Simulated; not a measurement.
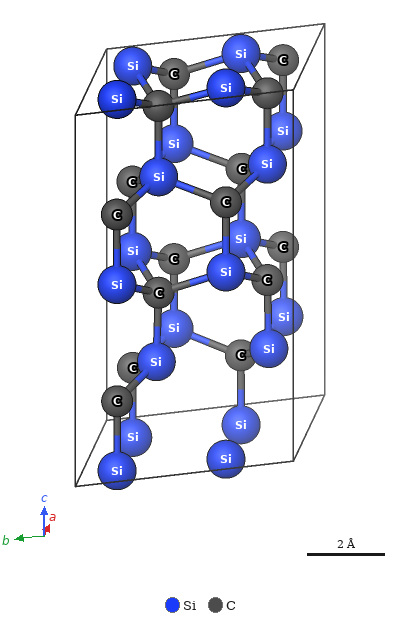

The input geometry (ball-and-stick view of the cell of the calculation, seen at an oblique angle). Near neighbours in the crystal (not all of them lie inside the picture): Si has 3 C at 1.86 to 1.88 Å; Si has 4 C at 1.87 to 1.93 Å; C has 4 Si at 1.86 to 1.93 Å.

## Si$_{16}$C$_{15}$ (charge +1): field-gradient calculation (part 1 of 2)

- system: Si$_{16}$C$_{15}$ (defect cell, 31 atoms in the cell, total charge +1)
- method: DFT, PBE, plane waves, PAW, spin-polarised

Input file
```yaml
crystal:
  lattice:
    - [6.152, 0.0, 0.0]
    - [-3.076, 5.327788284, 0.0]
    - [0.0, 0.0, 10.096]
  atoms:
    - { symbol: Si, position: [0.1666666667, 0.3333333333, -0.0017037543], spin: 0.5 }
    - { symbol: Si, position: [0.1666666667, 0.3333333333, 0.502601628] }
    - { symbol: Si, position: [0.164410889, 0.8322054445, 0.0018297752] }
    - { symbol: Si, position: [0.1660549324, 0.8330274662, 0.5030783146] }
    - { symbol: Si, position: [0.6677945555, 0.335589111, 0.0018297752] }
    - { symbol: Si, position: [0.6669725338, 0.3339450676, 0.5030783146] }
    - { symbol: Si, position: [0.6677945555, 0.8322054445, 0.0018297752] }
    - { symbol: Si, position: [0.6669725338, 0.8330274662, 0.5030783146] }
    - { symbol: Si, position: [0.3387056843, 0.1612943157, 0.2538626528], spin: 0.5 }
    - { symbol: Si, position: [0.3329242146, 0.1670757854, 0.7520120583] }
    - { symbol: Si, position: [0.3387056843, 0.6774113685, 0.2538626528], spin: 0.5 }
    - { symbol: Si, position: [0.3329242146, 0.6658484293, 0.7520120583] }
    - { symbol: Si, position: [0.8225886315, 0.1612943157, 0.2538626528], spin: 0.5 }
    - { symbol: Si, position: [0.8341515707, 0.1670757854, 0.7520120583] }
    - { symbol: Si, position: [0.8333333333, 0.6666666667, 0.2545446874] }
    - { symbol: Si, position: [0.8333333333, 0.6666666667, 0.7521111082] }
    - { symbol: C, position: [0.1666666667, 0.3333333333, 0.6902612539] }
    - { symbol: C, position: [0.1632442078, 0.8316221039, 0.1888706278] }
    - { symbol: C, position: [0.1669399032, 0.8334699516, 0.691285457] }
    - { symbol: C, position: [0.6683778961, 0.3367557922, 0.1888706278] }
    - { symbol: C, position: [0.6665300484, 0.3330600968, 0.691285457] }
    - { symbol: C, position: [0.6683778961, 0.8316221039, 0.1888706278] }
    - { symbol: C, position: [0.6665300484, 0.8334699516, 0.691285457] }
    - { symbol: C, position: [0.3330257638, 0.1669742362, 0.4397929648] }
    - { symbol: C, position: [0.3333008901, 0.1666991099, 0.9427847938] }
    - { symbol: C, position: [0.3330257638, 0.6660515276, 0.4397929648] }
    - { symbol: C, position: [0.3333008901, 0.6666017803, 0.9427847938] }
    - { symbol: C, position: [0.8339484724, 0.1669742362, 0.4397929648] }
    - { symbol: C, position: [0.8333982197, 0.1666991099, 0.9427847938] }
    - { symbol: C, position: [0.8333333333, 0.6666666667, 0.441211695] }
    - { symbol: C, position: [0.8333333333, 0.6666666667, 0.9398093441] }
  symmetry: { detect: false }
magnetization:
  spin_polarized: true
total_charge: 1
kpoints:
  mp_grid: { grid: [2, 2, 1] }
scf:
  occupations: { method: fermi_dirac, width: 0.01 }
hamiltonian:
  xc: pbe
  pseudopotentials: { kind: paw }
output:
  forces: true
  stress: true
  populations: true
  efg: { contact_densities: true }
```

Run as:
```bash
dft run input.yaml --threads 4 --pin off --max-ram 8192MiB --backend cpu --events-out ev --progress --plain --runs-dir out
```

The program's output
```
Engine: dft, x86_64-unknown-linux-gnu
Pseudopotentials: kind: paw
Pseudopotential: Si, paw, valence charge 4, recommended cutoff 420 eV (normal), Si.paw
Pseudopotential: C, paw, valence charge 4, recommended cutoff 420 eV (normal), C.paw
Functional definition: PBE
  parameter kappa = 0.804
  parameter beta = 0.06672455060314922
  exchange = pbe_x(kappa = kappa, mu = beta*pi^2/3)
  correlation = pbe_c(beta = beta)
Crystal: 31 atoms, lattice volume = 330.912 Å³
Basis set: ecut = 420 eV, 6459 PW (Γ), exchange–correlation on 90×90×144 points (8 copies of the dense FFT grid, shifted against one another)
Bands: 94, of which v1, the nominal top of the filled ones, is band 62 counted from 1 (61 counted from 0)
Symmetry: 1 space group operations
k-points: 4
Non-local potential: Si, projectors of the file, l = 0: 2, l = 1: 2, l = 2: 2
Non-local potential: C, projectors of the file, l = 0: 2, l = 1: 2, l = 2: 1
PAW form: soft (Blöchl's): semilocal exchange-correlation on the pseudo side does not see the compensation charge
PAW one-centre angular grid: Si, 110 points (default); XC on 64 Gauss nodes
PAW one-centre angular grid: C, 110 points (default); XC on 64 Gauss nodes
Initial density: superposition of atomic densities (chi_scale 0.1, normalization cell)
Starting moments: Σ|m| = 2 μB on 4 of 31 sites
Initial wavefunctions: pseudopotential atomic-orbital guess
Functional: x = pbe(κ = 0.804, μ = 0.2195149727645171), c = pbe(β = 0.06672455060314922)
SCF iter   1: F=—  HF=-13979.879321 eV  |F-HF|=—  |Δ(HF+E_count)|=         —  Δρ=7.74e-2 (↑7.71e-2 ↓7.74e-2)  dr2=1.01e2  dr2_m=6.19e-2  M=0.500 μB ∫|m|=0.668 μB  β_m=0.30  ethr=3.10e-3  ⟨swp⟩=6.0  Hψ=3354  notcnv=0  defer=80
preconditioner: auto → Resta (q_TF=auto, 2.313 Å⁻¹)  ε∞=4.2  [insulator: Δε(μ)=0.363 eV  Ē_g=12.713 eV  σ=0.010 eV  W_gap=0.67  n_scr=66 (ndim 8)  ℏωp=22.6 eV  f_vac=0.000  D(μ)=16.67/eV (n_scr^D=146)  ε∞_Penn≈4.2]
spin=Collinear: Resta preconditioning applied to the charge; magnetization (m = ρ↑ − ρ↓) channel mixes plain (no charge-response kernel on spin).
SCF iter   2: F=—  HF=-13958.145620 eV  |F-HF|=—  |Δ(HF+E_count)|=    2.17e1  Δρ=4.22e-2 (↑4.21e-2 ↓4.22e-2)  dr2=2.99e1  dr2_m=3.17e-2  M=0.500 μB ∫|m|=0.637 μB  β_m=0.30  ethr=3.10e-3  ⟨swp⟩=3.0  Hψ=1448  notcnv=0  defer=216
SCF iter   3: F=—  HF=-13949.771257 eV  |F-HF|=—  |Δ(HF+E_count)|=    8.37e0  Δρ=1.51e-2 (↑1.45e-2 ↓1.51e-2)  dr2=1.68e0  dr2_m=1.60e-2  M=0.500 μB ∫|m|=0.612 μB  β_m=0.30  ethr=3.10e-3  ⟨swp⟩=3.4  Hψ=1379  notcnv=0  defer=216
SCF iter   4: F=—  HF=-13949.550824 eV  |F-HF|=—  |Δ(HF+E_count)|=   2.20e-1  Δρ=4.09e-3 (↑3.67e-3 ↓4.09e-3)  dr2=1.17e-1  dr2_m=8.43e-3  M=0.500 μB ∫|m|=0.588 μB  β_m=0.30  ethr=1.37e-3  ⟨swp⟩=2.0  Hψ=914  notcnv=0  defer=216
SCF iter   5: F=—  HF=-13949.579726 eV  |F-HF|=—  |Δ(HF+E_count)|=   2.89e-2  Δρ=1.75e-3 (↑1.75e-3 ↓1.74e-3)  dr2=1.44e-2  dr2_m=4.65e-3  M=0.500 μB ∫|m|=0.572 μB  β_m=0.30  ethr=9.51e-5  ⟨swp⟩=3.0  Hψ=1072  notcnv=0  defer=216
SCF iter   6: F=—  HF=-13949.589812 eV  |F-HF|=—  |Δ(HF+E_count)|=   1.01e-2  Δρ=1.01e-3 (↑9.49e-4 ↓1.01e-3)  dr2=1.84e-3  dr2_m=2.58e-3  M=0.500 μB ∫|m|=0.561 μB  β_m=0.30  ethr=1.17e-5  ⟨swp⟩=3.1  Hψ=1101  notcnv=0  defer=216
SCF iter   7: F=—  HF=-13949.592922 eV  |F-HF|=—  |Δ(HF+E_count)|=   3.11e-3  Δρ=7.38e-4 (↑7.38e-4 ↓7.23e-4)  dr2=4.28e-4  dr2_m=1.46e-3  M=0.500 μB ∫|m|=0.555 μB  β_m=0.30  ethr=1.50e-6  ⟨swp⟩=2.0  Hψ=952  notcnv=0  defer=216
Mixer restart at iter 7: flushing history
spin-set hold released at iteration 7 (site moments contracting): the magnetisation degrees of freedom join the quasi-Newton model from the next iteration; the mixer history was flushed
SCF iter   8: F=—  HF=-13949.594469 eV  |F-HF|=—  |Δ(HF+E_count)|=   1.55e-3  Δρ=5.58e-4 (↑5.58e-4 ↓5.45e-4)  dr2=2.15e-4  dr2_m=8.39e-4  M=0.500 μB ∫|m|=0.551 μB  β_m=0.65  ethr=3.48e-7  ⟨swp⟩=2.0  Hψ=906  notcnv=0  defer=216
SCF iter   9: F=—  HF=-13949.596720 eV  |F-HF|=—  |Δ(HF+E_count)|=   2.25e-3  Δρ=7.27e-5 (↑7.27e-5 ↓7.09e-5)  dr2=5.78e-6  dr2_m=1.46e-5  M=0.500 μB ∫|m|=0.547 μB  β_m=0.75  ethr=1.75e-7  ⟨swp⟩=3.0  Hψ=1445  notcnv=0  defer=216
SCF iter  10: F=—  HF=-13949.596667 eV  |F-HF|=—  |Δ(HF+E_count)|=   5.31e-5  Δρ=2.68e-5 (↑2.59e-5 ↓2.68e-5)  dr2=1.08e-6  dr2_m=1.90e-6  M=0.500 μB ∫|m|=0.548 μB  β_m=0.87  ethr=4.70e-9  ⟨swp⟩=3.0  Hψ=1316  notcnv=0  defer=216
SCF iter  11: F=—  HF=-13949.596672 eV  |F-HF|=—  |Δ(HF+E_count)|=   5.08e-6  Δρ=4.31e-6 (↑3.89e-6 ↓4.31e-6)  dr2=5.82e-8  dr2_m=4.03e-8  M=0.500 μB ∫|m|=0.549 μB  β_m=0.92  ethr=8.13e-11  ⟨swp⟩=14.9  Hψ=5763  notcnv=0
SCF iter  12: F=—  HF=-13949.596672 eV  |F-HF|=—  |Δ(HF+E_count)|=   1.61e-7  Δρ=1.56e-6 (↑1.56e-6 ↓1.48e-6)  dr2=8.65e-9  dr2_m=5.46e-9  M=0.500 μB ∫|m|=0.549 μB  β_m=0.96  ethr=4.73e-11  ⟨swp⟩=4.0  Hψ=2136  notcnv=0
SCF iter  13: F=—  HF=-13949.596672 eV  |F-HF|=—  |Δ(HF+E_count)|=   2.22e-8  Δρ=5.47e-7 (↑5.23e-7 ↓5.47e-7)  dr2=1.70e-9  dr2_m=5.77e-10  M=0.500 μB ∫|m|=0.549 μB  β_m=0.95  ethr=7.03e-12  ⟨swp⟩=4.6  Hψ=2352  notcnv=0
SCF iter  14: F=-13949.596672 eV  HF=-13949.596672 eV  |F-HF|=7.82e-11  |Δ(HF+E_count)|=   2.29e-9  Δρ=1.70e-7 (↑1.34e-7 ↓1.70e-7)  dr2=2.55e-10  dr2_m=4.41e-11  M=0.500 μB ∫|m|=0.549 μB  ethr=1.39e-12  ⟨swp⟩=3.0  Hψ=1640  notcnv=0
SCF 1 converged in 14 iterations: F = -13949.596672 eV  dr2 = 2.55e-10
  greatest PAW one-centre occupation: 0.651 electrons in one spin orbital (limit 2), on the C atom at site 19 (counted from 0), in its partial waves of l = 0
```

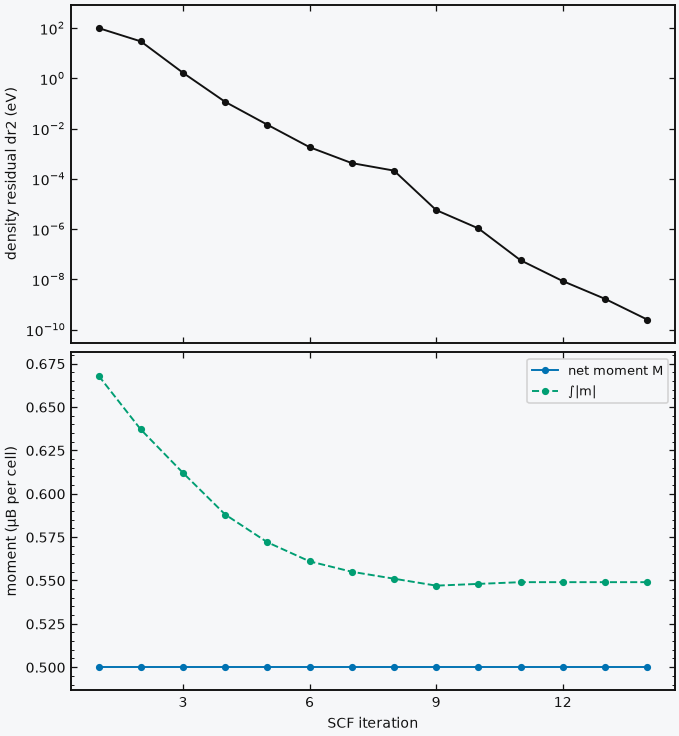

Convergence of the self-consistent field: density residual dr2 and magnetic moment against the SCF iteration. The residual falls at every step. The net moment stays at 0.5 μB per cell.

```
SCF converged after 14 iterations
Magnetization: 0.5000 μB (61.7500 up, 61.2500 down)
Absolute magnetization: 0.5507 μB (∫|ρ↑−ρ↓|, with the PAW one-centre terms)
Spin contamination: 0.0019 ħ² per cell (⟨S²⟩ above its minimum at these occupations)
Per-site moments (μB) at R_I (Å): [(-0.0013700732560760834, 0.7680473760172504), (0.0012257232478080017, 0.7765961782563225), (0.0008248319634974544, 0.7720978190290757), (0.001289772825096702, 0.7752906132954805), (0.0008246742919219873, 0.7720978190211736), (0.0012899527922134461, 0.7752906132875326), (0.0008247683809892437, 0.772097818821967), (0.0012898440055580582, 0.7752906130882005), (0.030623275119776132, 0.773901289393146), (0.0003364308519876612, 0.7747023429497756), (0.030612164416197414, 0.773901289392446), (0.00033605126274745294, 0.7747023433564497), (0.03063065256875826, 0.7739012893843041), (0.00033668022814816107, 0.774702343364394), (0.001678420168149487, 0.774920727439634), (0.000598239372993254, 0.7756987290244742), (-0.00017982252453549842, 0.7747023429497756), (-0.0006043584774307723, 0.773901289393146), (0.0014336232488632481, 0.7755653715880486), (-0.0006044689045920517, 0.7739012894006159), (0.001433937218675891, 0.7755653715881009), (-0.0006044133719353666, 0.7739012893843041), (0.0014337481772113676, 0.7755653717875048), (0.003622291709655831, 0.774727742189606), (0.00274172986430003, 0.7680473760172504), (0.003620131447449907, 0.7747277421825147), (0.002739543300292324, 0.7680473764283591), (0.003623711179468515, 0.7747277421825239), (0.002743168203586775, 0.7680473764364084), (-0.00044230656109354435, 0.7752906130882005), (1.2847178237295532e-5, 0.772097818821967)]
Free energy (F): -13949.596672 eV
Harris-Foulkes:  -13949.596672 eV  (|F-HF|=7.82e-11)
Internal energy: -13949.591898 eV  (E = F + TS)
E sigma→0 (E₀):  -13949.594285 eV
Entropy (-TS):   -0.004774 eV (-0.154 meV/atom)
Fermi energy:    10.107403 eV
--- Per-component energies (eV) ---
  E_band       = 415.687009
  E_kinetic    = 2058.374684
  E_local      = -1754.034220  (includes V_loc(G=0)·N_el)
  E_nonlocal   = 798.656456
  E_hartree    = 561.698829
  E_xc         = -1625.462642
  E_vxc        = -1671.365524  (∫ρ·V_xc dr)
  E_paw        = -9692.623533  (= ΣΔE_a)
  E_vpaw       = -139.342307  (= ΣTr[D̂ρ^β])
  E_aug_tail   = 0.000207  (compensation charges beyond the density's cutoff)
  E_ewald      = -4296.201680
  E_smearing   = -0.004774  (= −TS)
  E_closure    = -0.000000  (closes the sum)
  E_deformation_potential = 17.711734  (in the stress; not in F)
  Σ components = -13949.596672   (vs F -13949.596672, Δ=0.00e0)
--- Forces (eV/Å), atoms counted from 1 ---
  atom   1  Si     0.00003815     0.00008936     0.01594601
  atom   2  Si     0.00000758     0.00001717    -0.10643609
  atom   3  Si     0.02146421     0.01237431    -0.05447770
  atom   4  Si     0.03448890     0.01989199    -0.21077259
  atom   5  Si    -0.00000988    -0.02475718    -0.05451511
  atom   6  Si    -0.00001139    -0.03978264    -0.21075402
  atom   7  Si    -0.02146276     0.01236208    -0.05449261
  atom   8  Si    -0.03448358     0.01987577    -0.21076514
  atom   9  Si    -0.19705332     0.11359148    -0.13186730
  atom  10  Si     0.03527150    -0.02037045    -0.00740856
  atom  11  Si    -0.00006079    -0.22748570    -0.13195696
  atom  12  Si    -0.00000235     0.04074470    -0.00739529
  atom  13  Si     0.19700205     0.11363207    -0.13180872
  atom  14  Si    -0.03526519    -0.02036409    -0.00741698
  atom  15  Si     0.00002857     0.00006669    -0.12892772
  atom  16  Si     0.00000182     0.00000429    -0.06243942
  atom  17  C     -0.00000183    -0.00000454     0.04532369
  atom  18  C     -0.00193635    -0.00109012     0.10074788
  atom  19  C      0.09913187     0.05723720     0.16932410
  atom  20  C      0.00001722     0.00222777     0.10070720
  atom  21  C      0.00000227    -0.11447397     0.16932683
  atom  22  C      0.00194644    -0.00107606     0.10073239
  atom  23  C     -0.09913218     0.05724000     0.16932516
  atom  24  C     -0.01241339     0.00717727     0.10560831
  atom  25  C     -0.02011304     0.01161240     0.03279544
  atom  26  C      0.00000370    -0.01430509     0.10565315
  atom  27  C     -0.00000007    -0.02322817     0.03274435
  atom  28  C      0.01243368     0.00718472     0.10557779
  atom  29  C      0.02011101     0.01161131     0.03282969
  atom  30  C     -0.00000156    -0.00000260     0.16777002
  atom  31  C     -0.00000317    -0.00000703     0.05702136
  max |Σ_I F_I| component: 7.07e-6 eV/Å
--- Stress (GPa, compression-positive) ---
        6.159494      -0.000087      -0.000029
       -0.000087       6.159907      -0.000069
       -0.000029      -0.000069       4.400593
  P = ⅓ Tr σ = 5.5733 GPa (55.733 kbar)
```

Time and hardware: the run behind this (31 atoms in its input) took 8 s (wall time) on 4 threads of Intel Xeon 6975P-C (Granite Rapids), with a peak memory of 1.1 GiB. The host was shared, so the time is rough. The program was a development build.
